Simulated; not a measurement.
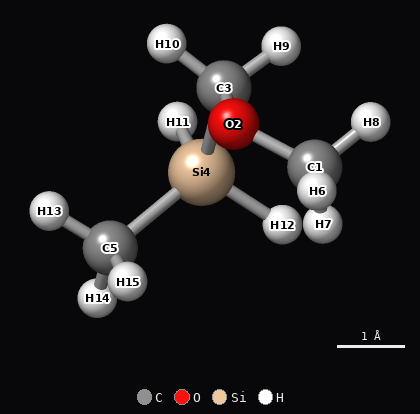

*The structure (ball-and-stick view, seen at a tilt; atoms are numbered from 1 in the order of the input).*

**Run report: C3H10OSi, single-point calculation**

- system: C3H10OSi
- method: RKS wB97/aug-pcseg-2

The geometry comes from this level: PBE0-D4/def2-TZVP.

## The program's output
```
Functional definition: wB97
  name "wB97"
  cite "Chai & Head-Gordon, J. Chem. Phys. 128, 084106 (2008) doi:10.1063/1.2834918"
  cite "Becke, J. Chem. Phys. 107, 8554 (1997) doi:10.1063/1.475007"
  parameter omega = 0.4/bohr
  parameter cx1 = 1.13116
  parameter cx2 = -2.74915
  parameter cx3 = 12.0900
  parameter cx4 = -5.71642
  parameter css1 = -2.55352
  parameter css2 = 11.8926
  parameter css3 = -26.9452
  parameter css4 = 17.0927
  parameter cos1 = 3.99051
  parameter cos2 = -17.0066
  parameter cos3 = 1.07292
  parameter cos4 = 8.88211
  # The coefficients of nought are those of the uniform gas.
  exchange = spin_sum(e_x_unif_sr(omega)*poly(b97_u_x, 1, cx1, cx2, cx3, cx4)) + exact_x_lr(omega)
  correlation = spin_sum(e_c_pw_same_spin*poly(b97_u_same, 1, css1, css2, css3, css4))
      + integral(e_c_pw_opposite_spin*poly(b97_u_opposite, 1, cos1, cos2, cos3, cos4))
1755 factors; their error is unknown
1078 factors; integrals over basis functions are off by at most 3.0e-5 eV
mean field evaluation 1: about -13194.5480 eV, gradient 4.9e1 eV
mean field evaluation 2: about -13196.8716 eV, gradient 4.0e1 eV
mean field evaluation 4: about -13199.9128 eV, gradient 2.5e0 eV
mean field evaluation 8: about -13199.9261 eV, gradient 6.9e-2 eV
mean field evaluation 16: about -13199.8587 eV, gradient 9.4e-5 eV
mean field -13199.85874090 eV, -485.0858615424 hartree, gradient 3.2e-5 eV, S^2 0.000000; 0 other end points of the search recorded, 0 dependent functions left out
reference -13199.85872012 eV, -485.0858607788 hartree; 25, 25 occupied and 439, 439 virtual orbitals, 1755 factors
Total energy: -13199.85872012 eV, -485.0858607788 hartree
```

This output came from the following input.

## Input file
```yaml
crystal:
  periodic: [false, false, false]
  atoms:
    - {symbol: C, position_ang: [-0.741050, 0.180053, 2.011658]}
    - {symbol: O, position_ang: [0.324192, 0.786043, 1.334992]}
    - {symbol: C, position_ang: [1.104388, -0.134110, 0.595648]}
    - {symbol: Si, position_ang: [0.287445, -0.763796, -1.003091]}
    - {symbol: C, position_ang: [-0.362873, 0.676531, -1.999046]}
    - {symbol: H, position_ang: [-1.257530, 0.960098, 2.571709]}
    - {symbol: H, position_ang: [-1.455512, -0.293765, 1.324418]}
    - {symbol: H, position_ang: [-0.385389, -0.587154, 2.714303]}
    - {symbol: H, position_ang: [1.420624, -0.976350, 1.231484]}
    - {symbol: H, position_ang: [2.018060, 0.399271, 0.312891]}
    - {symbol: H, position_ang: [1.334730, -1.514042, -1.754311]}
    - {symbol: H, position_ang: [-0.817575, -1.721115, -0.710522]}
    - {symbol: H, position_ang: [0.449523, 1.350630, -2.280530]}
    - {symbol: H, position_ang: [-0.858501, 0.338158, -2.911357]}
    - {symbol: H, position_ang: [-1.082433, 1.248647, -1.408847]}
basis:
  gaussian: {orbitals: aug-pcseg-2}
hamiltonian: {xc: {name: wB97}}
scf: {lower_state_search: full}
```

Launch command:
```bash
dft run in.yaml --threads 4 --pin off --events-out ev --progress --plain --max-ram 10444MiB
```

## Key numbers

| quantity | value |
| --- | --- |
| outcome | converged |
| total energy | −13199.8587 eV |
| SCF solution under orbital rotations | stable |
| hardware | 4 threads of Intel Xeon @ 2.80GHz, 23 GiB of memory available, shared host |
| wall time | 24 s (CPU time 91 s) |
| peak memory | 2.2 GiB |
